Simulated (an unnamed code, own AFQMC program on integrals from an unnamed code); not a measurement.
**BSiH2 (doublet): AFQMC on the coupled-cluster ladder at scale of all distances = 1.108, cc-pVDZ**

Aim: compute BSiH2 (doublet) with auxiliary-field quantum Monte Carlo on the same integrals as coupled cluster, and set the energies side by side.

Computed with the unnamed code, Gaussian basis, and an in-house AFQMC program on its integrals; all values are calculated. Level: cc-pVDZ, frozen cores.

The runs, in order: PBE (unrestricted); r2SCAN (unrestricted); PBE0 (unrestricted); B3LYP (unrestricted); wB97M-V (unrestricted); B2PLYP (unrestricted); CCSD(T) on ROHF; CCSDT(Q) on ROHF; CCSD(T) on UHF; CCSDT(Q) on UHF; Phaseless AFQMC, CISD trial on UHF.

4 further runs of the same task are left out: 4 that didn't finish.

## Step 1: The system

The geometry derives from a PBE0/def2-TZVP stationary point (not a proven minimum). All distances are scaled together.

4 atoms, charge 0, spin multiplicity 2.

Atoms are counted from 1 here; the program's logs count them from 0.

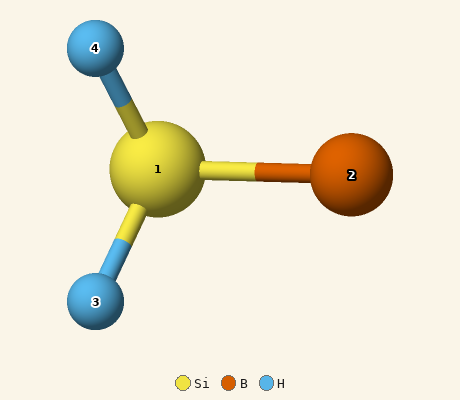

The geometry (silicon yellow, boron orange, hydrogen blue); atoms are numbered from 1 in the order of the file.

## Step 2: PBE (unrestricted)

The input, in.yaml:

```yaml
crystal:
  periodic: [false, false, false]
  atoms:
    - {symbol: Si, position_ang: [-0.094181, 0.000000, 0.547671]}
    - {symbol: B, position_ang: [0.098028, -0.000001, -1.608657]}
    - {symbol: H, position_ang: [0.786429, -1.337177, 0.996874]}
    - {symbol: H, position_ang: [0.786431, 1.337178, 0.996872]}
basis:
  gaussian: {orbitals: cc-pVDZ}
magnetization: {spin_polarized: true, initial_magnetization: 1}
hamiltonian: {xc: {name: PBE}}
output: {orbitals: {seedname: orbitals}}
```

The run is started by

```bash
$ dft run in.yaml --threads 1 --pin off --events-out ev --progress --plain --max-ram 1382MiB
```

Standard output:

```text
Functional definition: PBE
  name "PBE"
  cite "Perdew, Burke & Ernzerhof, Phys. Rev. Lett. 77, 3865 (1996) doi:10.1103/PhysRevLett.77.3865"
  parent pbe
  parameter kappa = 0.804
  parameter beta = 0.06672455060314922
  exchange = pbe_x(kappa = kappa, mu = beta*pi^2/3)
  correlation = pbe_c(beta = beta)
508 factors; their error is unknown
mean field evaluation 1: about -8574.9388 eV, gradient 7.0e0 eV
mean field evaluation 2: about -8574.3334 eV, gradient 1.0e1 eV
mean field evaluation 4: about -8575.4935 eV, gradient 1.5e0 eV
mean field evaluation 8: about -8575.5217 eV, gradient 6.8e-2 eV
mean field evaluation 16: about -8575.5030 eV, gradient 8.9e-4 eV
mean field evaluation 32: about -8574.4955 eV, gradient 8.0e-1 eV
mean field -8575.50299537 eV, -315.1439223950 hartree, gradient 3.3e-5 eV, S^2 0.781678; 6 other end points of the search recorded, 0 dependent functions left out
reference -8575.50302664 eV, -315.1439235444 hartree; 11, 10 occupied and 31, 32 virtual orbitals, 508 factors
Total energy: -8575.50302664 eV, -315.1439235444 hartree
```

Run time: 1.8 s. Hardware: 1 thread of Arm Neoverse V2, shared host.

From the report: ⟨S²⟩ of the determinant 0.782 (pure doublet: 0.75).

## Step 3: r2SCAN (unrestricted)

Changes to in.yaml since step 2:

```diff
@@ -10,3 +10,2 @@
 magnetization: {spin_polarized: true, initial_magnetization: 1}
-hamiltonian: {xc: {name: PBE}}
-output: {orbitals: {seedname: orbitals}}
+hamiltonian: {xc: {name: r2SCAN}}
```

The command is unchanged.

Standard output:

```text
Functional definition: r2SCAN
  name "r2SCAN"
  cite "Furness, Kaplan, Ning, Perdew & Sun, J. Phys. Chem. Lett. 11, 8208 (2020) doi:10.1021/acs.jpclett.0c02405"
  cite "Furness, Kaplan, Ning, Perdew & Sun, J. Phys. Chem. Lett. 11, 9248 (2020) doi:10.1021/acs.jpclett.0c03077"
  parent r2scan
  parameter k0 = 0.174
  parameter k1 = 0.065
  parameter a1 = 4.9479
  exchange = r2scan_x(k0 = k0, k1 = k1, a1 = a1)
  correlation = r2scan_c
508 factors; their error is unknown
mean field evaluation 1: about -8578.9419 eV, gradient 6.3e0 eV
mean field evaluation 2: about -8577.8121 eV, gradient 1.2e1 eV
mean field evaluation 4: about -8579.4391 eV, gradient 1.1e0 eV
mean field evaluation 8: about -8579.4685 eV, gradient 1.8e-1 eV
mean field evaluation 16: about -8579.4563 eV, gradient 2.2e-3 eV
mean field evaluation 32: about -8578.6422 eV, gradient 4.4e0 eV
mean field -8579.45626123 eV, -315.2892022359 hartree, gradient 1.8e-5 eV, S^2 0.878581; 3 other end points of the search recorded, 0 dependent functions left out
reference -8579.45627123 eV, -315.2892026034 hartree; 11, 10 occupied and 31, 32 virtual orbitals, 508 factors
Total energy: -8579.45627123 eV, -315.2892026034 hartree
```

It took 3.9 s on 1 thread of Arm Neoverse V2, shared host.

From the report: ⟨S²⟩ of the determinant 0.879 (pure doublet: 0.75).

## Step 4: PBE0 (unrestricted)

Changes to in.yaml since step 3:

```diff
@@ -10,2 +10,3 @@
 magnetization: {spin_polarized: true, initial_magnetization: 1}
-hamiltonian: {xc: {name: r2SCAN}}
+hamiltonian: {xc: {name: PBE0}}
+output: {orbitals: {seedname: orbitals}}
```

The command is unchanged.

Standard output, shortened:

```text
Functional definition: PBE0
  name "PBE0"
  cite "Adamo & Barone, J. Chem. Phys. 110, 6158 (1999) doi:10.1063/1.478522"
  cite "Perdew, Burke & Ernzerhof, Phys. Rev. Lett. 77, 3865 (1996) doi:10.1103/PhysRevLett.77.3865"
  parent pbe
[...]
404 factors; integrals over basis functions are off by at most 1.1e-3 eV
[...]
mean field -8576.30095311 eV, -315.1732468014 hartree, gradient 3.1e-5 eV, S^2 0.875161; 3 other end points of the search recorded, 0 dependent functions left out
reference -8576.30097664 eV, -315.1732476661 hartree; 11, 10 occupied and 31, 32 virtual orbitals, 404 factors
Total energy: -8576.30097664 eV, -315.1732476661 hartree
```

Wall time 1.5 s (1 thread of Arm Neoverse V2, shared host).

From the report: ⟨S²⟩ of the determinant 0.875 (pure doublet: 0.75).

## Step 5: B3LYP (unrestricted)

Changes to in.yaml since step 4:

```diff
@@ -10,3 +10,2 @@
 magnetization: {spin_polarized: true, initial_magnetization: 1}
-hamiltonian: {xc: {name: PBE0}}
-output: {orbitals: {seedname: orbitals}}
+hamiltonian: {xc: {name: B3LYP}}
```

The command is unchanged.

Standard output, shortened:

```text
Functional definition: B3LYP
  name "B3LYP"
  cite "Stephens, Devlin, Chabalowski & Frisch, J. Phys. Chem. 98, 11623 (1994) doi:10.1021/j100096a001"
  cite "Becke, Phys. Rev. A 38, 3098 (1988) doi:10.1103/PhysRevA.38.3098"
  cite "Lee, Yang & Parr, Phys. Rev. B 37, 785 (1988) doi:10.1103/PhysRevB.37.785"
  cite "Vosko, Wilk & Nusair, Can. J. Phys. 58, 1200 (1980) doi:10.1139/p80-159"
[...]
404 factors; integrals over basis functions are off by at most 1.1e-3 eV
[...]
mean field -8581.42610753 eV, -315.3615927522 hartree, gradient 8.6e-6 eV, S^2 0.820746; 3 other end points of the search recorded, 0 dependent functions left out
reference -8581.42632121 eV, -315.3616006047 hartree; 11, 10 occupied and 31, 32 virtual orbitals, 404 factors
Total energy: -8581.42632121 eV, -315.3616006047 hartree
```

Wall time 1.4 s (1 thread of Arm Neoverse V2, shared host).

From the report: ⟨S²⟩ of the determinant 0.821 (pure doublet: 0.75).

## Step 6: wB97M-V (unrestricted)

Changes to in.yaml since step 5:

```diff
@@ -10,2 +10,3 @@
 magnetization: {spin_polarized: true, initial_magnetization: 1}
-hamiltonian: {xc: {name: B3LYP}}
+hamiltonian: {xc: {name: wB97M-V}}
+output: {orbitals: {seedname: orbitals}}
```

Launched as before.

Standard output, shortened:

```text
Functional definition: wB97M-V
  name "wB97M-V"
  cite "Mardirossian & Head-Gordon, J. Chem. Phys. 144, 214110 (2016) doi:10.1063/1.4952647"
  cite "Becke, J. Chem. Phys. 107, 8554 (1997) doi:10.1063/1.475007"
  cite "Vydrov & Van Voorhis, J. Chem. Phys. 133, 244103 (2010) doi:10.1063/1.3521275"
  # Of w^i u^j: cxij and so on, Table III.
[...]
  gx(w, u) = 1 - cx + cx01*u + cx10*w
  gss(w, u) = css00 + css04*u^4 + css10*w + css20*w^2 + css43*w^4*u^3
  gos(w, u) = cos00 + cos10*w + (cos20 + cos21*u)*w^2 + (cos60 + cos61*u)*w^6
[...]
      + integral(e_c_pw_mod_opposite_spin*gos(b97_w_opposite, b97_u_opposite)) + vv10(b, c)
404 factors; integrals over basis functions are off by at most 1.1e-3 eV
149 factors; integrals over basis functions are off by at most 9.7e-6 eV
[...]
mean field -8579.43531909 eV, -315.2884326265 hartree, gradient 5.2e-5 eV, S^2 0.785812; 4 other end points of the search recorded, 0 dependent functions left out
reference -8579.43535351 eV, -315.2884338914 hartree; 11, 10 occupied and 31, 32 virtual orbitals, 404 factors
Total energy: -8579.43535351 eV, -315.2884338914 hartree
```

Run time: 6.5 s. Hardware: 1 thread of Arm Neoverse V2, shared host.

From the report: ⟨S²⟩ of the determinant 0.786 (pure doublet: 0.75).

## Step 7: B2PLYP (unrestricted)

Changes to in.yaml since step 6:

```diff
@@ -10,3 +10,3 @@
 magnetization: {spin_polarized: true, initial_magnetization: 1}
-hamiltonian: {xc: {name: wB97M-V}}
-output: {orbitals: {seedname: orbitals}}
+hamiltonian: {xc: {name: B2PLYP}}
+correlation: {electrons: outside_noble_gas}
```

The command is unchanged.

Standard output, shortened:

```text
Functional definition: B2PLYP
  name "B2PLYP"
  cite "Grimme, J. Chem. Phys. 124, 034108 (2006) doi:10.1063/1.2148954"
  cite "Becke, Phys. Rev. A 38, 3098 (1988) doi:10.1103/PhysRevA.38.3098"
  cite "Lee, Yang & Parr, Phys. Rev. B 37, 785 (1988) doi:10.1103/PhysRevB.37.785"
[...]
404 factors; integrals over basis functions are off by at most 1.1e-3 eV
[...]
mean field -8574.90619144 eV, -315.1219902551 hartree, gradient 5.8e-6 eV, S^2 0.988836; 4 other end points of the search recorded, 0 dependent functions left out
6 core orbitals not correlated: weight in the atoms' cores, before any rotation towards them, 1.000 or more for the frozen orbitals, at most 0.000 for the correlated occupied ones
reference -8574.90632718 eV, -315.1219952438 hartree; 5, 4 occupied and 31, 32 virtual orbitals, 404 factors
second order -4.90101791 eV of doubles, -0.00000000 eV of singles
Total energy: -8576.22960202 eV, -315.1706246970 hartree
```

Run time: 2.1 s. Hardware: 1 thread of Arm Neoverse V2, shared host.

From the report: ⟨S²⟩ of the determinant 0.989 (pure doublet: 0.75).

## Step 8: CCSD(T) on ROHF

Changes to in.yaml since step 7:

```diff
@@ -9,4 +9,3 @@
   gaussian: {orbitals: cc-pVDZ}
-magnetization: {spin_polarized: true, initial_magnetization: 1}
-hamiltonian: {xc: {name: B2PLYP}}
-correlation: {electrons: outside_noble_gas}
+magnetization: {spin_polarized: false, initial_magnetization: 1}
+correlation: {method: ccsd_t, electrons: outside_noble_gas, hamiltonian_folder: ham}
```

The command is unchanged.

Standard output, shortened:

```text
Functional definition: HF
  name "HF"
  cite "Fock, Z. Phys. 61, 126 (1930) doi:10.1007/BF01340294"
  parent pbe
[...]
404 factors; integrals over basis functions are off by at most 1.1e-3 eV
[...]
mean field -8560.13861871 eV, -314.5792919671 hartree, gradient 2.2e-6 eV, S^2 0.750000; 11 other end points of the search recorded, 0 dependent functions left out
[...]
determinant -8560.13861871 eV, -314.5792919671 hartree, with singles and doubles -8565.47335397 eV, -314.7753398721 hartree
determinant -8560.03883364 eV, -314.5756249337 hartree, with singles and doubles -8565.50692340 eV, -314.7765735258 hartree
determinant -8560.00592551 eV, -314.5744155820 hartree, with singles and doubles -8565.53146663 eV, -314.7774754729 hartree
determinant -8558.75718825 eV, -314.5285253343 hartree, with singles and doubles -8564.36993183 eV, -314.7347898562 hartree
determinant -8558.50406997 eV, -314.5192234089 hartree, with singles and doubles -8564.26742340 eV, -314.7310227410 hartree
determinant -8560.13861871 eV, -314.5792919671 hartree, with singles and doubles -8565.53714242 eV, -314.7776840542 hartree
determinant -8560.03883364 eV, -314.5756249337 hartree, with singles and doubles -8565.51818788 eV, -314.7769874877 hartree
determinant -8560.00592551 eV, -314.5744155820 hartree, with singles and doubles -8565.53376969 eV, -314.7775601088 hartree
[...]
6 core orbitals not correlated: weight in the atoms' cores, before any rotation towards them, 1.000 or more for the frozen orbitals, at most 0.000 for the correlated occupied ones
reference -8560.03883364 eV, -314.5756249337 hartree; 5, 4 occupied and 31, 32 virtual orbitals, 404 factors
second order -4.17166806 eV of doubles, -0.08040444 eV of singles
cycle   1  -5.47935501 eV  change   -7.8e-7 eV  update   4.6e-6
perturbative correction -0.26189488 eV, -0.0096244592 hartree
Total energy: -8565.78008354 eV, -314.7866119757 hartree
```

It took 3.4 s on 1 thread of Arm Neoverse V2, shared host.

From the report: correlation -5.7412 eV; T1 0.057; largest double amplitude 0.15.

This run also writes the integrals to the folder ham.

(Part 1 of 2 ends here.)
